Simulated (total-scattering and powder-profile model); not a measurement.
# Lines and peaks in the powder pattern of NiSe

Sederholmite (NiSe) (space group P6₃/mmc, No. 194), a = 3.661 Å and c = 5.356 Å. The scan is simulated, not measured: kinematic lines for Mo Kα₁ and Kα₂ radiation, an instrument's peak width, crystallites of 200 nm, a background and counting noise; each point is the mean of two steps.

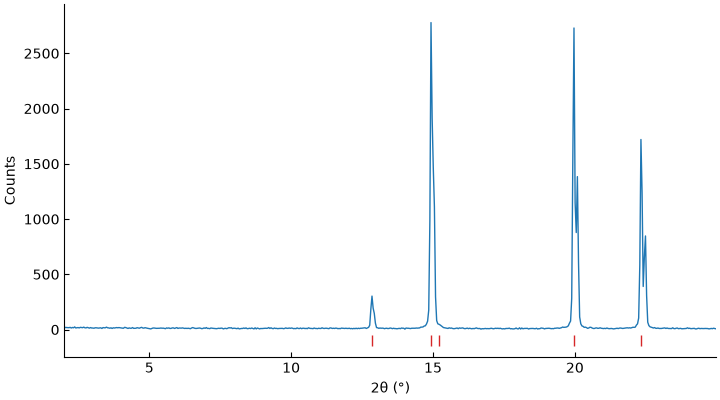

The ticks mark the lines that reach 0.4 % of the strongest; all four that reach 3 % of the strongest form maxima of their own. The highest peak, at 14.94°, is (101) with d = 2.728 Å. Kα₂ sets a second peak of half the height beside each line, 0.14° higher for (110) at 22.3°, where the two part.
